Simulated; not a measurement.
**Run report: Ti23SnO16, geometry relaxation (part 1 of 3)**

System: Ti23SnO16 (defect cell, 40 atoms in the cell).
Method: DFT PBE, scalar-relativistic, plane waves, PAW, spin-polarised.

The structure derives from a Materials Project entry.

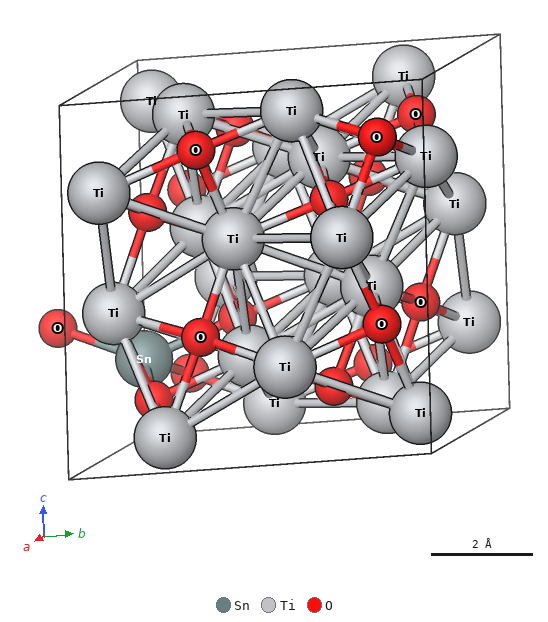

Fig. 1: The input geometry (ball-and-stick view of the cell of the calculation, seen slightly off an axis; bonded neighbours outside the cell are drawn too). An atom can appear more than once, as a periodic image.

## The input
```yaml
crystal:
  lattice:
    - [-5.102133, -2.945718, 4.953795]
    - [5.102133, -2.945718, 4.953795]
    - [0.0, 5.891435, 4.953795]
  atoms:
    - { symbol: Sn, position: [0.4138952969, 0.0881916511, 0.2456406439], spin: 0.5 }
    - { symbol: Ti, position: [0.9154, 0.5846, 0.25] }
    - { symbol: Ti, position: [0.9154, 0.0846, 0.75] }
    - { symbol: Ti, position: [0.4154, 0.5846, 0.75] }
    - { symbol: Ti, position: [0.0875019994, 0.2481925252, 0.4156179952] }
    - { symbol: Ti, position: [0.5756734298, 0.7545255552, 0.4127802944] }
    - { symbol: Ti, position: [0.5811642903, 0.2502014879, 0.9079888609] }
    - { symbol: Ti, position: [0.0846, 0.75, 0.9154] }
    - { symbol: Ti, position: [0.248773149, 0.4084250295, 0.0851245624] }
    - { symbol: Ti, position: [0.7512513414, 0.9182970786, 0.0833860679] }
    - { symbol: Ti, position: [0.75, 0.4154, 0.5846] }
    - { symbol: Ti, position: [0.2531276712, 0.918834525, 0.5832528387] }
    - { symbol: Ti, position: [0.7471699975, 0.0804263168, 0.408366278] }
    - { symbol: Ti, position: [0.25, 0.5846, 0.4154] }
    - { symbol: Ti, position: [0.2414000512, 0.0895224192, 0.9137922627] }
    - { symbol: Ti, position: [0.75, 0.5846, 0.9154] }
    - { symbol: Ti, position: [0.9154, 0.25, 0.0846] }
    - { symbol: Ti, position: [0.4166323687, 0.7555370626, 0.0832703744] }
    - { symbol: Ti, position: [0.4173761514, 0.2548763605, 0.5888530244] }
    - { symbol: Ti, position: [0.9154, 0.75, 0.5846] }
    - { symbol: Ti, position: [0.5870268225, 0.415594379, 0.2515678807] }
    - { symbol: Ti, position: [0.0811069778, 0.9128912121, 0.2463135305] }
    - { symbol: Ti, position: [0.0846, 0.4154, 0.75] }
    - { symbol: Ti, position: [0.5846, 0.9154, 0.75] }
    - { symbol: O, position: [0.837461, 0.337461, 0.337461] }
    - { symbol: O, position: [0.3408641495, 0.8372471711, 0.3364612136], spin: 0.5 }
    - { symbol: O, position: [0.337461, 0.337461, 0.837461] }
    - { symbol: O, position: [0.837461, 0.837461, 0.837461] }
    - { symbol: O, position: [0.67120558, 0.1683961712, 0.161990316], spin: 0.5 }
    - { symbol: O, position: [0.162539, 0.662539, 0.162539] }
    - { symbol: O, position: [0.162539, 0.162539, 0.662539] }
    - { symbol: O, position: [0.662539, 0.662539, 0.662539] }
    - { symbol: O, position: [0.3345674226, 0.3308292488, 0.3304386016], spin: 0.5 }
    - { symbol: O, position: [0.837461, 0.837461, 0.337461] }
    - { symbol: O, position: [0.837461, 0.337461, 0.837461] }
    - { symbol: O, position: [0.337461, 0.837461, 0.837461] }
    - { symbol: O, position: [0.1634554542, 0.1589303639, 0.1727075174], spin: 0.5 }
    - { symbol: O, position: [0.662539, 0.662539, 0.162539] }
    - { symbol: O, position: [0.662539, 0.162539, 0.662539] }
    - { symbol: O, position: [0.162539, 0.662539, 0.662539] }
magnetization:
  spin_polarized: true
basis:
  ecutwfc: 420
  fft_grid_basis: typed
kpoints:
  mp_grid: { grid: [3, 3, 3] }
hamiltonian:
  xc: pbe
  pseudopotentials: { kind: paw }
scf:
  occupations: { method: gaussian, width: 0.05 }
output:
  forces: true
  stress: false
  eigenvalues: false
  bader: false
  write_density: false
  volumetric_format: npy
  populations: true
relax:
  adjacent_minimum: "off"
  max_steps: 30
  f_tol: 0.05
```

Machine: 4 threads of AMD EPYC (Zen 5), 32 GiB of memory available, shared host.

Command:
```bash
dft run input.yaml --threads 4 --pin off --max-ram 10240MiB --backend cpu --events-out ev --progress --plain --runs-dir out
```

## Output
```
settings of this run that can trade accuracy for cost: output.eigenvalues: false. Do not mix this run's numbers with those of runs without the same settings; the input reference describes each key
Engine: dft, x86_64-unknown-linux-gnu
Pseudopotentials: kind: paw
Pseudopotential: Sn, paw, valence charge 14, recommended cutoff 420 eV (normal), Sn.paw
Pseudopotential: Ti, paw, valence charge 12, recommended cutoff 420 eV (normal), Ti.paw
Pseudopotential: O, paw, valence charge 6, recommended cutoff 420 eV (normal), O.paw
Functional definition: PBE
  parameter kappa = 0.804
  parameter beta = 0.06672455060314922
  exchange = pbe_x(kappa = kappa, mu = beta*pi^2/3)
  correlation = pbe_c(beta = beta)
Crystal: 40 atoms, lattice volume = 446.717 Å³
Basis set: ecut = 420 eV, 8729 PW (Γ), exchange–correlation on 108×108×108 points (8 copies of the dense FFT grid, shifted against one another)
Bands: 235, of which v1, the nominal top of the filled ones, is band 193 counted from 1 (192 counted from 0)
Symmetry: 1 space group operations
Space group: P1 (ITA 1), of the structure as read, at distance tolerance 7.6e-5 Å
Magnetic group: BNS 1.1 (UNI 1), of the structure as read, at distance tolerance 7.6e-5 Å
k-points: 14 of 27 (time reversal used)
Non-local potential: Sn, projectors of the file, l = 0: 2, l = 1: 2, l = 2: 2, l = 3: 2
Non-local potential: Ti, projectors of the file, l = 0: 3, l = 1: 2, l = 2: 3, l = 3: 1
Non-local potential: O, projectors of the file, l = 0: 2, l = 1: 2, l = 2: 1
PAW form: soft (Blöchl's): semilocal exchange-correlation on the pseudo side does not see the compensation charge
PAW one-centre angular grid: Sn, 590 points (default); XC on 64 Gauss nodes
PAW one-centre angular grid: Ti, 590 points (default); XC on 64 Gauss nodes
PAW one-centre angular grid: O, 110 points (default); XC on 64 Gauss nodes
Initial density: superposition of atomic densities (chi_scale 0.1, normalization cell, long waves kept (reshape's long-wave potential 0.24 eV rms))
Starting moments: Σ|m| = 2.5 μB on 5 of 40 sites
Initial wavefunctions: pseudopotential atomic-orbital guess
Functional: x = pbe(κ = 0.804, μ = 0.2195149727645171), c = pbe(β = 0.06672455060314922)
SCF iter   1: F=—  HF=-72652.452241 eV  |F-HF|=—  |Δ(HF+E_count)|=         —  Δρ=7.18e-2 (↑7.18e-2 ↓6.07e-2)  dr2=1.35e2  dr2_m=5.06e-1  M=0.275 μB ∫|m|=0.694 μB  β_m=0.30  ethr=3.10e-3  ⟨swp⟩=5.7  Hψ=25891  notcnv=0
Mixer restart at iter 1: flushing history
preconditioner: auto → Kerker (q_TF=auto, 2.663 Å⁻¹)  [metal: Δε(μ)=0.009 eV  Ē_g=8.325 eV  σ=0.050 eV  W_gap=0.10  n_scr=142 (ndim 8)  ℏωp=25.0 eV  f_vac=0.000  D(μ)=18.61/eV (n_scr^D=154)]
spin=Collinear: Kerker preconditioning applied to the charge; magnetization (m = ρ↑ − ρ↓) channel mixes plain (no charge-response kernel on spin).
SCF iter   2: F=—  HF=-72633.199936 eV  |F-HF|=—  |Δ(HF+E_count)|=    1.93e1  Δρ=3.06e-2 (↑3.06e-2 ↓2.23e-2)  dr2=3.32e1  dr2_m=3.08e-1  M=0.252 μB ∫|m|=0.547 μB  β_m=0.37  ethr=3.10e-3  ⟨swp⟩=3.0  Hψ=10930  notcnv=0  defer=898
SCF iter   3: F=—  HF=-72630.145705 eV  |F-HF|=—  |Δ(HF+E_count)|=    3.05e0  Δρ=1.59e-2 (↑1.53e-2 ↓1.59e-2)  dr2=1.49e1  dr2_m=1.30e-1  M=0.127 μB ∫|m|=0.345 μB  β_m=0.47  ethr=3.10e-3  ⟨swp⟩=3.0  Hψ=10256  notcnv=0  defer=924
SCF iter   4: F=—  HF=-72632.622608 eV  |F-HF|=—  |Δ(HF+E_count)|=    2.48e0  Δρ=1.10e-2 (↑1.01e-2 ↓1.10e-2)  dr2=3.71e0  dr2_m=2.84e-2  M=0.021 μB ∫|m|=0.186 μB  β_m=0.52  ethr=3.10e-3  ⟨swp⟩=2.5  Hψ=9747  notcnv=0  defer=925
SCF iter   5: F=—  HF=-72632.640792 eV  |F-HF|=—  |Δ(HF+E_count)|=   1.82e-2  Δρ=3.91e-3 (↑3.82e-3 ↓3.91e-3)  dr2=3.84e-1  dr2_m=7.63e-4  M=-0.004 μB ∫|m|=0.057 μB  β_m=0.53  ethr=9.61e-4  ⟨swp⟩=3.4  Hψ=9874  notcnv=0  defer=927
SCF iter   6: F=—  HF=-72632.635457 eV  |F-HF|=—  |Δ(HF+E_count)|=   5.33e-3  Δρ=2.55e-3 (↑2.38e-3 ↓2.55e-3)  dr2=1.70e-1  dr2_m=8.19e-4  M=-0.004 μB ∫|m|=0.036 μB  β_m=0.56  ethr=9.94e-5  ⟨swp⟩=2.9  Hψ=8568  notcnv=0  defer=936
SCF iter   7: F=—  HF=-72632.670819 eV  |F-HF|=—  |Δ(HF+E_count)|=         —  Δρ=1.38e-3 (↑1.36e-3 ↓1.38e-3)  dr2=4.44e-2  dr2_m=4.58e-4  M=-0.001 μB ∫|m|=0.024 μB  β_m=0.56  ethr=4.41e-5  ⟨swp⟩=2.0  Hψ=7717  notcnv=0  defer=935
Mixer restart at iter 7: flushing history
SCF iter   8: F=—  HF=-72632.688542 eV  |F-HF|=—  |Δ(HF+E_count)|=   1.77e-2  Δρ=1.31e-3 (↑1.26e-3 ↓1.31e-3)  dr2=5.41e-2  dr2_m=1.03e-4  M=0.000 μB ∫|m|=0.017 μB  β_m=0.56  ethr=1.15e-5  ⟨swp⟩=2.0  Hψ=8784  notcnv=0  defer=935
SCF iter   9: F=—  HF=-72632.687089 eV  |F-HF|=—  |Δ(HF+E_count)|=   1.45e-3  Δρ=5.20e-4 (↑5.13e-4 ↓5.20e-4)  dr2=7.58e-3  dr2_m=5.33e-5  M=0.000 μB ∫|m|=0.014 μB  β_m=0.68  ethr=1.15e-5  ⟨swp⟩=2.0  Hψ=7659  notcnv=0  defer=935
SCF iter  10: F=—  HF=-72632.688439 eV  |F-HF|=—  |Δ(HF+E_count)|=   1.35e-3  Δρ=2.91e-4 (↑2.87e-4 ↓2.91e-4)  dr2=2.49e-3  dr2_m=1.77e-6  M=0.000 μB ∫|m|=0.007 μB  β_m=0.59  ethr=1.96e-6  ⟨swp⟩=2.0  Hψ=7480  notcnv=0  defer=935
SCF iter  11: F=—  HF=-72632.687964 eV  |F-HF|=—  |Δ(HF+E_count)|=   4.75e-4  Δρ=1.39e-4 (↑1.39e-4 ↓1.34e-4)  dr2=9.42e-4  dr2_m=1.24e-6  M=0.000 μB ∫|m|=0.004 μB  β_m=0.58  ethr=6.44e-7  ⟨swp⟩=2.0  Hψ=8529  notcnv=0  defer=935
SCF iter  12: F=—  HF=-72632.687979 eV  |F-HF|=—  |Δ(HF+E_count)|=   1.52e-5  Δρ=7.21e-5 (↑7.21e-5 ↓7.12e-5)  dr2=1.29e-4  dr2_m=4.43e-7  M=0.000 μB ∫|m|=0.002 μB  β_m=0.53  ethr=2.44e-7  ⟨swp⟩=2.0  Hψ=7308  notcnv=0  defer=935
SCF iter  13: F=-72632.687991 eV  HF=-72632.688002 eV  |F-HF|=1.17e-5  |Δ(HF+E_count)|=   2.33e-5  Δρ=2.40e-5 (↑2.34e-5 ↓2.40e-5)  dr2=1.38e-5  dr2_m=4.69e-8  M=0.000 μB ∫|m|=0.001 μB  ethr=1.62e-8  ⟨swp⟩=2.7  Hψ=17520  notcnv=0
WARN: the starting moments were not kept: the SCF closed with an absolute magnetisation of 1.1e-3 μB, where they sum to 2.5 μB in size (5 sites). That is at most 0.1 of that sum. Measured as dr2_m measures the in/out step, that magnetisation stands 3.3e-8 eV from none, at or under the dr2_threshold of 6.3e-5 eV: it is no larger than a step whose dr2_m would equal this threshold. The system may hold no moment; this SCF shows only that its start led to no more than that. To try another start: raise the starting moments (crystal.atoms[].spin, magnetization.per_species, magnetization.initial_magnetization, or on a non-collinear deck that types none of these the spinor_matrix: blocks that start its atoms; where the total moment is fixed, keep their sum and leave initial_magnetization as it is; typed ones take the place of any that the run laid by itself, positive ones on a crystal's lanthanoids without a Hubbard term where scf.initial_density.shell_occupations: [] is typed) or, if the notice of its spin-set hold's release reads "site moments contracting" or "site moments show no strong build", lengthen the hold (scf.mixing.spin_hold: { on: { confirm: 4 } }). Each may lead to a state that holds a moment. A second SCF, from the converged charge density, with the starting moments and any scf.initial_density.shell_occupations laid on it anew, would have followed, and was not run: the deck does not ask for one (magnetization.retry_lost_moments is false, the default). To let it run, set magnetization.retry_lost_moments: true and run the deck again, where that key's refused combinations let it; where memory then withholds it, that run's warning says so.
SCF 1 converged in 13 iterations: F = -72632.687991 eV  dr2 = 1.38e-5
  greatest PAW one-centre occupation: 0.999 electrons in one spin orbital (limit 2), on the Ti atom at site 4 (counted from 0), in its partial waves of l = 0
relax step   1: F+E_penalty+E_count = -72632.68799077 eV  Δ(F+E_penalty+E_count) = +0.000e0 eV  max|allowed force component| = 3.559e0 eV/Å  Δτ_max = 0.0000 Å  (13 SCF iters, dr2 threshold 6.25e-5 eV, accepted)
Initial density: handed on by an earlier stage of this run
Starting moments: Σ|m| = 2.5 μB on 5 of 40 sites; this step starts from the density that it was given
Initial wavefunctions: those handed on with the density
iter 1 solved again at ethr=6.30e-4 eV; its pass at ethr=3.10e-3 eV (dr2=2.43e0 eV) is discarded
SCF iter   1: F=—  HF=-72634.364782 eV  |F-HF|=—  |Δ(HF+E_count)|=         —  Δρ=8.33e-3 (↑8.33e-3 ↓7.43e-3)  dr2=2.44e0  dr2_m=4.64e-2  M=-0.003 μB ∫|m|=0.072 μB  β_m=0.30  ethr=6.30e-4  ⟨swp⟩=1.1  Hψ=26168  notcnv=0  defer=900
preconditioner: auto → Resta (q_TF=auto, 2.663 Å⁻¹)  ε∞=7.5  [insulator: Δε(μ)=0.085 eV  Ē_g=9.786 eV  σ=0.050 eV  W_gap=0.76  n_scr=142 (ndim 8)  ℏωp=25.0 eV  f_vac=0.000  D(μ)=6.32/eV (n_scr^D=26)  ε∞_Penn≈7.5]
spin=Collinear: Resta preconditioning applied to the charge; magnetization (m = ρ↑ − ρ↓) channel mixes plain (no charge-response kernel on spin).
SCF iter   2: F=—  HF=-72634.233963 eV  |F-HF|=—  |Δ(HF+E_count)|=   1.31e-1  Δρ=5.92e-3 (↑5.92e-3 ↓5.30e-3)  dr2=6.02e-1  dr2_m=2.49e-2  M=-0.002 μB ∫|m|=0.055 μB  β_m=0.29  ethr=6.30e-4  ⟨swp⟩=2.0  Hψ=7591  notcnv=0  defer=956
SCF iter   3: F=—  HF=-72634.192018 eV  |F-HF|=—  |Δ(HF+E_count)|=   4.19e-2  Δρ=3.76e-3 (↑3.76e-3 ↓3.22e-3)  dr2=2.63e-1  dr2_m=1.54e-2  M=-0.002 μB ∫|m|=0.044 μB  β_m=0.42  ethr=1.56e-4  ⟨swp⟩=2.0  Hψ=7560  notcnv=0  defer=956
SCF iter   4: F=—  HF=-72634.178485 eV  |F-HF|=—  |Δ(HF+E_count)|=   1.35e-2  Δρ=2.54e-3 (↑2.54e-3 ↓2.39e-3)  dr2=1.90e-1  dr2_m=3.39e-3  M=-0.001 μB ∫|m|=0.023 μB  β_m=0.31  ethr=6.81e-5  ⟨swp⟩=2.0  Hψ=8368  notcnv=0  defer=956
SCF iter   5: F=—  HF=-72634.161303 eV  |F-HF|=—  |Δ(HF+E_count)|=   1.72e-2  Δρ=6.36e-4 (↑5.98e-4 ↓6.36e-4)  dr2=8.29e-3  dr2_m=2.66e-4  M=-0.000 μB ∫|m|=0.010 μB  β_m=0.45  ethr=4.91e-5  ⟨swp⟩=2.0  Hψ=7694  notcnv=0  defer=956
SCF iter   6: F=—  HF=-72634.160981 eV  |F-HF|=—  |Δ(HF+E_count)|=   3.22e-4  Δρ=2.94e-4 (↑2.81e-4 ↓2.94e-4)  dr2=2.85e-3  dr2_m=9.48e-6  M=-0.000 μB ∫|m|=0.004 μB  β_m=0.44  ethr=2.15e-6  ⟨swp⟩=2.0  Hψ=8818  notcnv=0  defer=956
SCF iter   7: F=—  HF=-72634.160855 eV  |F-HF|=—  |Δ(HF+E_count)|=   1.26e-4  Δρ=1.34e-4 (↑1.34e-4 ↓1.34e-4)  dr2=4.38e-4  dr2_m=1.33e-6  M=-0.000 μB ∫|m|=0.002 μB  β_m=0.44  ethr=7.39e-7  ⟨swp⟩=2.0  Hψ=7414  notcnv=0  defer=956
iter 8 did not close the SCF: its close was put off for a magnetic moment that had not settled (scf_convergence_deferred on its scf_iter line)
SCF iter   8: F=-72634.160809 eV  HF=-72634.160839 eV  |F-HF|=2.96e-5  |Δ(HF+E_count)|=   1.61e-5  Δρ=5.47e-5 (↑5.47e-5 ↓5.42e-5)  dr2=5.51e-5  dr2_m=5.62e-7  M=-0.000 μB ∫|m|=0.001 μB  β_m=0.53  ethr=2.59e-8  ⟨swp⟩=2.0  Hψ=16837  notcnv=0
SCF iter   9: F=-72634.160781 eV  HF=-72634.160841 eV  |F-HF|=6.03e-5  |Δ(HF+E_count)|=   2.72e-6  Δρ=4.59e-5 (↑4.50e-5 ↓4.59e-5)  dr2=6.80e-5  dr2_m=2.31e-7  M=-0.000 μB ∫|m|=0.001 μB  ethr=1.43e-8  ⟨swp⟩=1.9  Hψ=15107  notcnv=0
the starting moments were not kept: the SCF closed with an absolute magnetisation of 8.0e-4 μB, where they sum to 2.5 μB in size (5 sites). That is at most 0.1 of that sum. Measured as dr2_m measures the in/out step, that magnetisation stands 1.5e-8 eV from none, at or under the dr2_threshold of 1.0e-4 eV: it is no larger than a step whose dr2_m would equal this threshold.
SCF 2 converged in 9 iterations: F = -72634.160781 eV  dr2 = 6.80e-5
[... from here on the iterations of each SCF are left out, up to the last one ...]
relax step   2: F+E_penalty+E_count = -72634.16078094 eV  Δ(F+E_penalty+E_count) = -1.473e0 eV  max|allowed force component| = 1.609e0 eV/Å  Δτ_max = 0.1738 Å  (9 SCF iters, dr2 threshold 1.00e-4 eV, accepted)
preconditioner: auto → Resta (q_TF=auto, 2.663 Å⁻¹)  ε∞=7.5  [insulator: Δε(μ)=0.066 eV  Ē_g=9.789 eV  σ=0.050 eV  W_gap=0.65  n_scr=142 (ndim 8)  ℏωp=25.0 eV  f_vac=0.000  D(μ)=7.67/eV (n_scr^D=32)  ε∞_Penn≈7.5]
spin=Collinear: Resta preconditioning applied to the charge; magnetization (m = ρ↑ − ρ↓) channel mixes plain (no charge-response kernel on spin).
preconditioner: auto → Kerker (q_TF=auto, 2.663 Å⁻¹)  [metal: Δε(μ)=0.042 eV  Ē_g=9.784 eV  σ=0.050 eV  W_gap=0.45  n_scr=142 (ndim 8)  ℏωp=25.0 eV  f_vac=0.000  D(μ)=9.00/eV (n_scr^D=50)]
spin=Collinear: Kerker preconditioning applied to the charge; magnetization (m = ρ↑ − ρ↓) channel mixes plain (no charge-response kernel on spin).
the starting moments were not kept: the SCF closed with an absolute magnetisation of 3.2e-4 μB, where they sum to 2.5 μB in size (5 sites). That is at most 0.1 of that sum. Measured as dr2_m measures the in/out step, that magnetisation stands 3.9e-9 eV from none, at or under the dr2_threshold of 1.0e-4 eV: it is no larger than a step whose dr2_m would equal this threshold.
SCF 3 converged in 9 iterations: F = -72634.804105 eV  dr2 = 1.69e-5
relax step   3: F+E_penalty+E_count = -72634.80410537 eV  Δ(F+E_penalty+E_count) = -6.433e-1 eV  max|allowed force component| = 7.933e-1 eV/Å  Δτ_max = 0.1377 Å  (9 SCF iters, dr2 threshold 1.00e-4 eV, accepted)
preconditioner: auto → Kerker (q_TF=auto, 2.663 Å⁻¹)  [metal: Δε(μ)=0.024 eV  Ē_g=9.758 eV  σ=0.050 eV  W_gap=0.27  n_scr=142 (ndim 8)  ℏωp=25.0 eV  f_vac=0.000  D(μ)=9.76/eV (n_scr^D=62)]
spin=Collinear: Kerker preconditioning applied to the charge; magnetization (m = ρ↑ − ρ↓) channel mixes plain (no charge-response kernel on spin).
the starting moments were not kept: the SCF closed with an absolute magnetisation of 2.9e-4 μB, where they sum to 2.5 μB in size (5 sites). That is at most 0.1 of that sum. Measured as dr2_m measures the in/out step, that magnetisation stands 4.3e-9 eV from none, at or under the dr2_threshold of 1.0e-4 eV: it is no larger than a step whose dr2_m would equal this threshold.
SCF 4 converged in 8 iterations: F = -72634.908196 eV  dr2 = 3.70e-5
```

The run behind this (40 atoms in its input) needed 3.8 min of wall time on 4 threads of AMD EPYC 9R45 (Zen 5). The machine was shared with other jobs. The program was a development build.
